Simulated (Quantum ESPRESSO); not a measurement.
## Geometry relaxation of Mo

Mo (P-1, 2 atoms in the cell), computed with Kohn-Sham DFT of a periodic cell, LDA, GBRV 1.5 LDA, no spin polarisation (Quantum ESPRESSO 7.5).

The structure derives from a Materials Project entry.

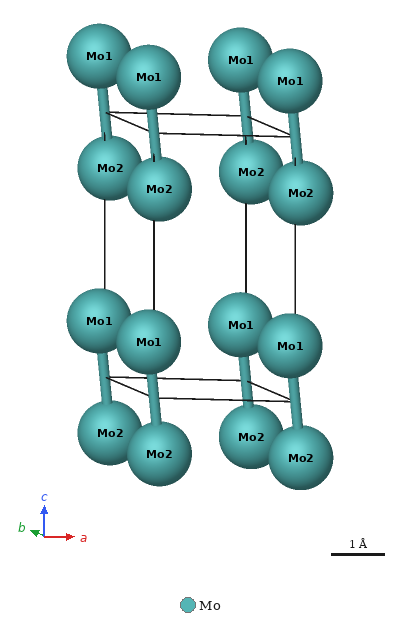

Figure 1. The starting structure (ball-and-stick view of the cell of the calculation, seen slightly off an axis; atoms are numbered from 1 in the order of the input). An atom can appear more than once, as a periodic image. Near neighbours in the periodic cell (some may lie outside the picture): Mo has 1 Mo at 2.29 Å.

## Input file
```python
import numpy as np
from ase.calculators.espresso import Espresso, EspressoProfile
from ase.io import read

atoms = read('Mo.cif')

input_data = {
    'control': {'calculation': 'scf', 'prefix': 'pwscf', 'outdir': './tmp', 'tprnfor': True, 'tstress': True, 'disk_io': 'low'},
    'system': {'ecutwfc': 45.0, 'ecutrho': 360.0, 'nbnd': 21, 'occupations': 'smearing', 'smearing': 'fd', 'degauss': 0.00999582},
    'electrons': {'conv_thr': 4e-10, 'electron_maxstep': 120, 'mixing_beta': 0.5},
}
pseudopotentials = {'Mo': 'mo_lda_v1.uspp.F.UPF'}
profile = EspressoProfile(command='pw.x', pseudo_dir='pseudo')
dft = Espresso(profile=profile, input_data=input_data, pseudopotentials=pseudopotentials, kpts=(6, 6, 3), koffset=(0, 0, 0))
atoms.calc = dft

from ase.optimize import BFGSLineSearch
done = BFGSLineSearch(atoms, trajectory='opt.traj').run(fmax=0.02, steps=30)
print('converged', done)
print(f'energy {atoms.get_potential_energy():.8f} eV')
print('forces (eV/A)')
print(np.round(atoms.get_forces(), 6))
print('stress (eV/A^3, Voigt)')
print(np.round(atoms.get_stress(), 8))
print(f'Fermi level {dft.get_fermi_level():.4f} eV')
```

## File Mo.cif
```
data_Mo
_cell_length_a 2.73551040
_cell_length_b 2.73551040
_cell_length_c 5.11036140
_cell_angle_alpha 90.00000000
_cell_angle_beta 90.00000000
_cell_angle_gamma 119.99999999
_space_group_name_H-M_alt 'P1'
_space_group_name_Hall 'P 1'
_space_group_IT_number 1
loop_
_space_group_symop_operation_xyz
'x,y,z'
loop_
_atom_site_label
_atom_site_type_symbol
_atom_site_symmetry_multiplicity
_atom_site_Wyckoff_symbol
_atom_site_fract_x
_atom_site_fract_y
_atom_site_fract_z
_atom_site_occupancy
Mo1 Mo 1 a 0.9254484000 0.8961223100 0.2185161500 1
Mo2 Mo 1 a 0.0745516000 0.1038776900 0.7814838500 1
```

Hardware: 1 thread of Intel Xeon (Granite Rapids), 16 GiB of memory available, shared host.

Launch command:
```bash
OMP_NUM_THREADS=1 python run.py
```

## What the program printed
```
Step[ FC]          Energy          fmax
BFGSLineSearch:    0[  0]    -3794.133130       2.7361
BFGSLineSearch:    1[  1]    -3794.621483       1.0185
BFGSLineSearch:    2[  3]    -3794.940053       0.6363
BFGSLineSearch:    3[  4]    -3794.974222       0.2360
BFGSLineSearch:    4[  5]    -3794.985886       0.1944
BFGSLineSearch:    5[  6]    -3794.998584       0.2889
BFGSLineSearch:    6[  7]    -3795.009005       0.2839
BFGSLineSearch:    7[  8]    -3795.015761       0.1309
BFGSLineSearch:    8[  9]    -3795.017400       0.0017
converged True
energy -3795.01740000 eV
forces (eV/A)
[[-0.001595 -0.000524  0.      ]
 [ 0.001595  0.000524  0.      ]]
stress (eV/A^3, Voigt)
[ 0.0811936   0.02603436  0.19410311 -0.         -0.         -0.04776899]
Fermi level 19.5906 eV
```

## Trajectory as extended XYZ (Å, eV, eV/Å), 9 frames, from step=0 to step=8
```
2
Lattice="2.7355 0.0000 0.0000 -1.3678 2.3690 0.0000 0.0000 0.0000 5.1104" Properties=species:S:1:pos:R:3:forces:R:3 step=0 energy=-3794.13313
Mo    1.3059    2.1229    1.1167   -0.2007  -1.0961   2.4989
Mo    0.0619    0.2461    3.9937    0.2007   1.0961  -2.4989
2
Lattice="2.7355 0.0000 0.0000 -1.3678 2.3690 0.0000 0.0000 0.0000 5.1104" Properties=species:S:1:pos:R:3:forces:R:3 step=1 energy=-3794.62148
Mo    1.2912    2.0428    1.2994   -0.2888  -0.9552  -0.2038
Mo    0.0765    0.3262    3.8110    0.2888   0.9552   0.2038
2
Lattice="2.7355 0.0000 0.0000 -1.3678 2.3690 0.0000 0.0000 0.0000 5.1104" Properties=species:S:1:pos:R:3:forces:R:3 step=2 energy=-3794.94005
Mo    1.2021    1.7330    1.3283   -0.1633   0.0144  -0.6148
Mo    0.1656    0.6360    3.7821    0.1633  -0.0144   0.6148
2
Lattice="2.7355 0.0000 0.0000 -1.3678 2.3690 0.0000 0.0000 0.0000 5.1104" Properties=species:S:1:pos:R:3:forces:R:3 step=3 energy=-3794.97422
Mo    1.1852    1.7275    1.2912   -0.1684   0.0268  -0.1632
Mo    0.1825    0.6416    3.8192    0.1684  -0.0268   0.1632
2
Lattice="2.7355 0.0000 0.0000 -1.3678 2.3690 0.0000 0.0000 0.0000 5.1104" Properties=species:S:1:pos:R:3:forces:R:3 step=4 energy=-3794.98589
Mo    1.1548    1.7211    1.2716   -0.1693   0.0644   0.0706
Mo    0.2130    0.6479    3.8387    0.1693  -0.0644  -0.0706
2
Lattice="2.7355 0.0000 0.0000 -1.3678 2.3690 0.0000 0.0000 0.0000 5.1104" Properties=species:S:1:pos:R:3:forces:R:3 step=5 energy=-3794.99858
Mo    1.0987    1.7270    1.2561   -0.1190   0.0840   0.2495
Mo    0.2691    0.6420    3.8543    0.1190  -0.0840  -0.2495
2
Lattice="2.7355 0.0000 0.0000 -1.3678 2.3690 0.0000 0.0000 0.0000 5.1104" Properties=species:S:1:pos:R:3:forces:R:3 step=6 energy=-3795.00900
Mo    1.0349    1.7501    1.2531   -0.0125   0.0549   0.2782
Mo    0.3329    0.6190    3.8572    0.0125  -0.0549  -0.2782
2
Lattice="2.7355 0.0000 0.0000 -1.3678 2.3690 0.0000 0.0000 0.0000 5.1104" Properties=species:S:1:pos:R:3:forces:R:3 step=7 energy=-3795.01576
Mo    1.0245    1.7677    1.2662    0.0042   0.0196   0.1294
Mo    0.3432    0.6013    3.8442   -0.0042  -0.0196  -0.1294
2
Lattice="2.7355 0.0000 0.0000 -1.3678 2.3690 0.0000 0.0000 0.0000 5.1104" Properties=species:S:1:pos:R:3:forces:R:3 step=8 energy=-3795.01740
Mo    1.0266    1.7770    1.2776   -0.0016  -0.0005   0.0000
Mo    0.3411    0.5921    3.8328    0.0016   0.0005   0.0000
```

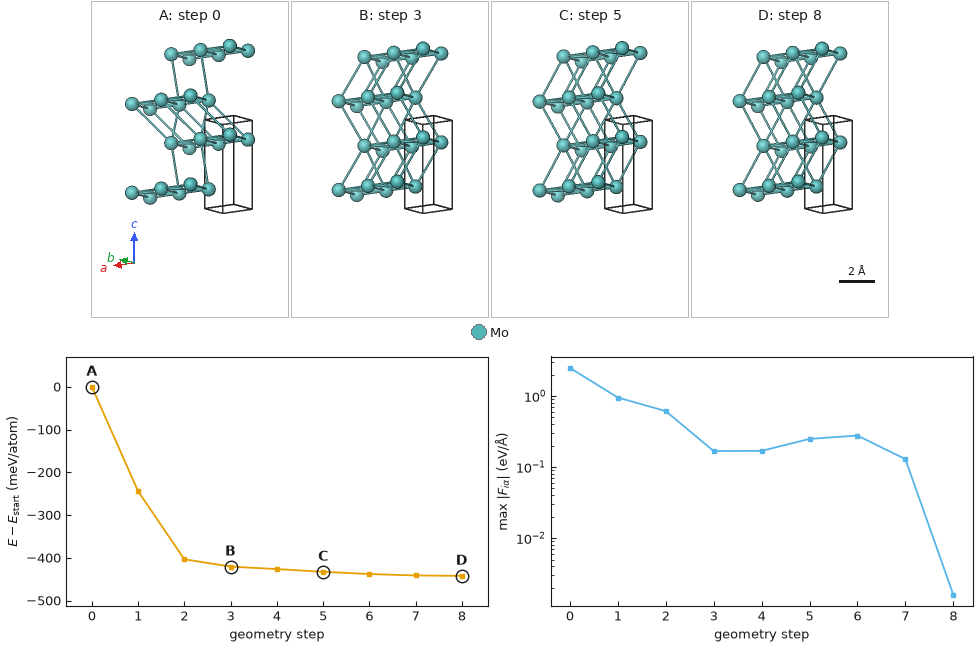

Figure 2. Frames of the relaxation (ball-and-stick view of the cell of the calculation, repeated 3 × 2 × 2, seen at an oblique angle) above the curves, on which the letters mark them (steps are counted from 0).

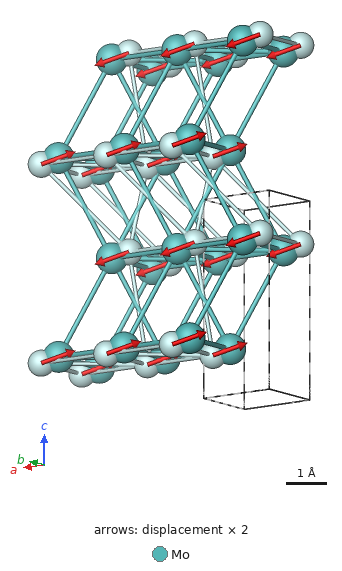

Figure 3. Start (faint) and end (solid) with the displacements as red arrows, magnified 2 times (ball-and-stick view of the cell of the calculation, repeated 3 × 2 × 2, seen at an oblique angle). The energy falls by 442 meV per atom in 8 geometry steps. The largest force component goes from 2.5 to 0.0016 eV/Å. The largest moves, 0.47 Å, are those of Mo1 and Mo2. The cell stays as it was. Among the contacts that change: Mo1–Mo2 3.653 → 2.899 Å. The space group (tolerance 0.01 Å) goes from P-1 (No. 2) to Fmmm (No. 69). (Atoms are counted from 1 in the order of the input.)

## Key numbers

- outcome: converged
- space group (tolerance 0.01 Å): P-1 (2) → Fmmm (69)
- electrons treated: 28
- free energy: −3795.0177 eV
- Fermi energy: 19.591 eV
- gap on the k-point mesh: none (metallic)
- pressure: −16.09 GPa
- final volume: 33.12 Å³
- largest force (length of the vector) at the end: 0.002 eV/Å
- final cell: a = 2.736 Å, b = 2.736 Å, c = 5.110 Å, α = 90.00°, β = 90.00°, γ = 120.00°
- wall time: 2.1 min
- peak memory: 0.14 GiB

## Remarks

Further notes kept with the run: negative rho. Points of doubt noted for this run: coarse mesh.
